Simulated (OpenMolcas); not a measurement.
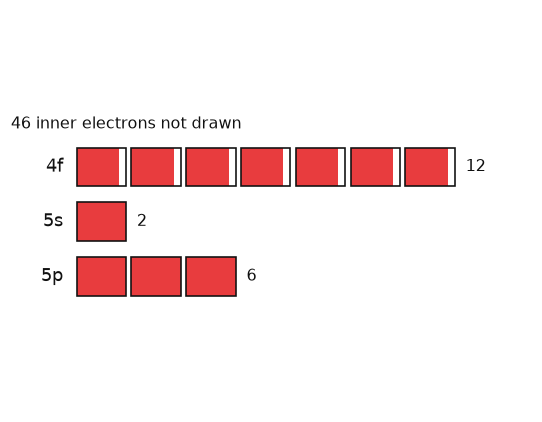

*The outer shells of the leading configuration of the lowest level: a box for each of the 2l + 1 orbitals, shaded by the share of the shell that is filled, with the electron count at the right.*

## Tm³⁺: multiconfigurational calculation (part 1 of 2)

- system: Tm³⁺, among 8 point charges of −1 e at 2.57 Å, square antiprism (D4d), axial distortion 1.09, whose field is part of the energies.
- method: state-averaged CASSCF, active space 12 electrons in the shell 4f, basis ANO-RCC-VDZP, DKH2 scalar Hamiltonian, spin-orbit coupling by RASSI with atomic mean-field integrals (OpenMolcas)

Input:
```
&GATEWAY
Coord
1

Tm 0.0 0.0 0.0
Basis=ANO-RCC-VDZP
Group=NoSym
NoMove
AngMom=0.0 0.0 0.0
AMFI
XField
8 Angstrom 0
2.105269 0.872031 1.188404 -1.000000
-0.872031 2.105269 1.188404 -1.000000
-2.105269 -0.872031 1.188404 -1.000000
0.872031 -2.105269 1.188404 -1.000000
2.105269 -0.872031 -1.188404 -1.000000
0.872031 2.105269 -1.188404 -1.000000
-2.105269 0.872031 -1.188404 -1.000000
-0.872031 -2.105269 -1.188404 -1.000000
&SEWARD
&RASSCF
FileOrb=start.orb
Symmetry=1
Spin=3
nActEl=12 0 0
Inactive=27
Ras2=7
CIRoot=21 21 1
SDav=21
CIMx=300
Iter=120 100
PrWF=0.3
OrbListing=Nothing
MaxOrb=0
>>> COPY $Project.JobIph JOB001
&RASSCF
FileOrb=start.orb
Symmetry=1
Spin=1
nActEl=12 0 0
Inactive=27
Ras2=7
CIRoot=28 28 1
SDav=28
CIMx=300
Iter=120 100
PrWF=0.3
OrbListing=Nothing
MaxOrb=0
CIOnly
>>> COPY $Project.JobIph JOB002
&RASSI
NrOfJobIphs=2 21 27
1 2 3 4 5 6 7 8 9 10 11 12 13 14 15 16 17 18 19 20 21
1 2 3 4 5 6 7 8 9 10 11 12 13 14 15 16 17 18 19 20 21 22 23 24 25 26 27
IphNames
JOB001
JOB002
EJob
SpinOrbit
DIPRint=1.0
SOCoupling=1000.0
Subsets=2
Property=9
'ANGMOM' 1 'ANGMOM' 2 'ANGMOM' 3 'MLTPL  1' 1 'MLTPL  1' 2 'MLTPL  1' 3
'AMFI' 1 'AMFI' 2 'AMFI' 3
SOProperty=3
'ANGMOM' 1 'ANGMOM' 2 'ANGMOM' 3
```

The file start.orb holds starting orbitals from an earlier step. A driver script formed the levels outside the program, from RASSI's spin-orbit matrix and the active-space energies, averaged over the components of each term or state.

Hardware: 1 CPU thread, shared host.

Command:
```bash
OMP_NUM_THREADS=1 MOLCAS_MEM=2252 MOLCAS_PROJECT=a pymolcas a.inp > a.log  # once for each step of the input, in one work folder
```

Output (extracts):
```
--- SEWARD ---
Basis set label: TM.ANO-RCC...7S6P4D2F1G.

      Electronic valence basis set:
      ------------------
      Associated Effective Charge  69.000000 au
      Associated Actual Charge     69.000000 au
      Nuclear Model: Point charge

      Shell  nPrim  nBasis  Cartesian Spherical Contaminant
         s      25       7        X
         p      22       6        X
         d      15       4                 X
         f      11       2                 X
         g       4       1                 X
                  Relativistic Douglas-Kroll-Hess integrals:
                    - DKH order of Hamiltonian: 2
                    - DKH order of Properties : 0
                  Atomic mean-field integrals
--- RASSCF ---
Wave function specifications:
      -----------------------------

      Number of closed shell electrons          54
      Number of electrons in active shells      12
      Max number of holes in RAS1 space          0
      Max nr of electrons in RAS3 space          0
      Number of inactive orbitals               27
      Number of active orbitals                  7
      Number of secondary orbitals              34
      Spin quantum number                      1.0
      State symmetry                             1
Orbital specifications:
      -----------------------

      Symmetry species                           1
                                                 a
      Frozen orbitals                            0
      Inactive orbitals                         27
      Active orbitals                            7
      RAS1 orbitals                              0
      RAS2 orbitals                              7
      RAS3 orbitals                              0
      Secondary orbitals                        34
      Deleted orbitals                           0
      Number of basis functions                 68
      Number of CSFs                            21
      Number of root(s) required                21
      Iter CI   SX   CI       RASSCF       Energy    max ROT     max BLB   max BLB  Level Ln srch  Step   QN
          iter iter root      energy       change     param      element    value   shift minimum  type update
 Nr of preliminary CI iterations:   1
      Total energies have been shifted. Add               -13000.00 au
        1   1    8    0  -558.11195769    0.00E+00  -6.51E-02   34  59 1  4.33E-01*  0.03   0.00    SX    NO
        2   1    9    0  -558.13936477   -2.74E-02*  7.31E-02   31  56 1 -4.37E-01*  0.00   0.00    SX    NO
        3   1    8    0  -558.10486899    3.45E-02*  7.53E-02   29  54 1  5.04E-01*  0.02   0.00    SX    NO
        4   1    9    0  -558.10880536   -3.94E-03*  7.83E-02   31  56 1 -4.76E-01*  0.03   0.00    SX    NO
        5   1    8    0  -558.07944809    2.94E-02*  2.43E-02   31  56 1  5.42E-01*  0.04   0.49    LS   YES
        6   1    8    0  -558.24789775   -1.68E-01*  2.93E-02   31  56 1  2.13E-01*  0.00   1.66    SX   YES
        7   1    9    0  -558.25896107   -1.11E-02*  2.48E-02   31  56 1 -1.67E-01*  0.00   0.55    SX   YES
        8   1    8    0  -558.26264770   -3.69E-03*  2.26E-02   31  56 1  1.54E-01*  0.00   0.53    SX   YES
        9   1    8    0  -558.26556460   -2.92E-03*  2.10E-02   31  56 1 -1.38E-01*  0.00   0.52    SX   YES
       10   1    8    0  -558.26665745   -1.09E-03*  2.00E-02   31  56 1  1.34E-01*  0.00   0.51    SX   YES
       11   1    8    0  -558.26798256   -1.33E-03*  1.93E-02   31  56 1 -1.25E-01*  0.00   0.51    SX   YES
       12   1    8    0  -558.26836273   -3.80E-04*  1.88E-02   31  56 1  1.25E-01*  0.00   0.51    SX   YES
       13   1    8    0  -558.26912587   -7.63E-04*  1.84E-02   31  56 1 -1.19E-01*  0.00   0.51    SX   YES
       14   1    8    0  -558.26922232   -9.65E-05*  1.81E-02   31  56 1  1.20E-01*  0.00   0.50    SX   YES
       15   1    8    0  -558.26973234   -5.10E-04*  1.79E-02   31  56 1 -1.15E-01*  0.00   0.51    SX   YES
       16   1    8    0  -558.26969354    3.88E-05*  1.28E-02   31  56 1  1.17E-01*  0.00   0.50    SX   YES
       17   1    8    0  -558.27745869   -7.77E-03*  3.87E-03   31  56 1 -4.99E-02*  0.00   0.70    QN   YES
       18   1    6    0  -558.27923959   -1.78E-03*  3.07E-05   27  42 1  1.73E-04*  0.00   1.00    QN   YES
       19   1    4    0  -558.27923963   -3.83E-08* -5.20E-06   27  42 1  2.34E-05   0.00   1.15    QN   YES
       20   1    3    0  -558.27923963   -8.79E-10  -1.80E-06   29  47 1 -2.68E-06   0.00   1.06    QN   YES
      Convergence after 20 iterations
       21   1    3    0  -558.27923963   -1.82E-11  -1.80E-06   29  47 1 -1.14E-06   0.00   1.06    QN   YES
      Natural orbitals and occupation numbers for root  1
      sym 1:   1.500000   1.500000   2.000000   2.000000   2.000000   1.500000   1.500000
      Natural orbitals and occupation numbers for root  2
      sym 1:   1.500000   1.500000   2.000000   2.000000   2.000000   1.500000   1.500000
      Natural orbitals and occupation numbers for root  3
      sym 1:   2.000000   2.000000   1.500000   1.500000   2.000000   1.500000   1.500000
::    RASSCF root number  1 Total energy: -13558.31809067
::    RASSCF root number  2 Total energy: -13558.31809067
::    RASSCF root number  3 Total energy: -13558.31625833
::    RASSCF root number  4 Total energy: -13558.31625830
::    RASSCF root number  5 Total energy: -13558.31518714
::    RASSCF root number  6 Total energy: -13558.31518714
::    RASSCF root number  7 Total energy: -13558.31448776
::    RASSCF root number  8 Total energy: -13558.31448776
::    RASSCF root number  9 Total energy: -13558.31407768
::    RASSCF root number 10 Total energy: -13558.31407768
::    RASSCF root number 11 Total energy: -13558.31394366
::    RASSCF root number 12 Total energy: -13558.27997396
::    RASSCF root number 13 Total energy: -13558.27979756
::    RASSCF root number 14 Total energy: -13558.27979756
::    RASSCF root number 15 Total energy: -13558.27913687
::    RASSCF root number 16 Total energy: -13558.27913687
::    RASSCF root number 17 Total energy: -13558.27828265
::    RASSCF root number 18 Total energy: -13558.27828265
::    RASSCF root number 19 Total energy: -13558.14934354
::    RASSCF root number 20 Total energy: -13558.14506688
::    RASSCF root number 21 Total energy: -13558.14506688
--- RASSCF ---
Wave function specifications:
      -----------------------------

      Number of closed shell electrons          54
      Number of electrons in active shells      12
      Max number of holes in RAS1 space          0
      Max nr of electrons in RAS3 space          0
      Number of inactive orbitals               27
      Number of active orbitals                  7
      Number of secondary orbitals              34
      Spin quantum number                      0.0
      State symmetry                             1
Orbital specifications:
      -----------------------

      Symmetry species                           1
                                                 a
      Frozen orbitals                            0
      Inactive orbitals                         27
      Active orbitals                            7
      RAS1 orbitals                              0
      RAS2 orbitals                              7
      RAS3 orbitals                              0
      Secondary orbitals                        34
      Deleted orbitals                           0
      Number of basis functions                 68
      Number of CSFs                            28
      Number of root(s) required                28
      Iter CI   SX   CI       RASSCF       Energy    max ROT     max BLB   max BLB  Level Ln srch  Step   QN
          iter iter root      energy       change     param      element    value   shift minimum  type update
 Nr of preliminary CI iterations:   1
        1   1    0    0-13558.19424256    0.00E+00   0.00E+00   30  55 1 -8.03E-03*  0.00   0.00    SX    NO
      Natural orbitals and occupation numbers for root  1
      sym 1:   1.546473   1.546473   1.726764   2.000000   1.726764   1.726764   1.726764
      Natural orbitals and occupation numbers for root  2
      sym 1:   1.546474   1.546474   1.726763   2.000000   1.726763   1.726763   1.726763
      Natural orbitals and occupation numbers for root  3
      sym 1:   1.359644   1.359644   1.988299   1.565807   1.988299   1.869154   1.869154
::    RASSCF root number  1 Total energy: -13558.27483664
::    RASSCF root number  2 Total energy: -13558.27483631
::    RASSCF root number  3 Total energy: -13558.27435988
::    RASSCF root number  4 Total energy: -13558.27424601
::    RASSCF root number  5 Total energy: -13558.27424601
::    RASSCF root number  6 Total energy: -13558.27423980
::    RASSCF root number  7 Total energy: -13558.27423980
::    RASSCF root number  8 Total energy: -13558.27406657
::    RASSCF root number  9 Total energy: -13558.27406657
::    RASSCF root number 10 Total energy: -13558.18941223
::    RASSCF root number 11 Total energy: -13558.18883035
::    RASSCF root number 12 Total energy: -13558.18883035
::    RASSCF root number 13 Total energy: -13558.18617758
::    RASSCF root number 14 Total energy: -13558.18617758
::    RASSCF root number 15 Total energy: -13558.16545548
::    RASSCF root number 16 Total energy: -13558.16545548
::    RASSCF root number 17 Total energy: -13558.16336623
::    RASSCF root number 18 Total energy: -13558.16336623
::    RASSCF root number 19 Total energy: -13558.16144517
::    RASSCF root number 20 Total energy: -13558.16144497
::    RASSCF root number 21 Total energy: -13558.15984217
::    RASSCF root number 22 Total energy: -13558.15984217
::    RASSCF root number 23 Total energy: -13558.15864776
::    RASSCF root number 24 Total energy: -13558.15864776
::    RASSCF root number 25 Total energy: -13558.15791549
::    RASSCF root number 26 Total energy: -13558.15791549
::    RASSCF root number 27 Total energy: -13558.15766900
::    RASSCF root number 28 Total energy: -13557.93921254
```

(Continued in part 2.) Outcome of the run: converged.

The OpenMolcas run behind this took 39 s of wall time on one thread (processor not recorded).
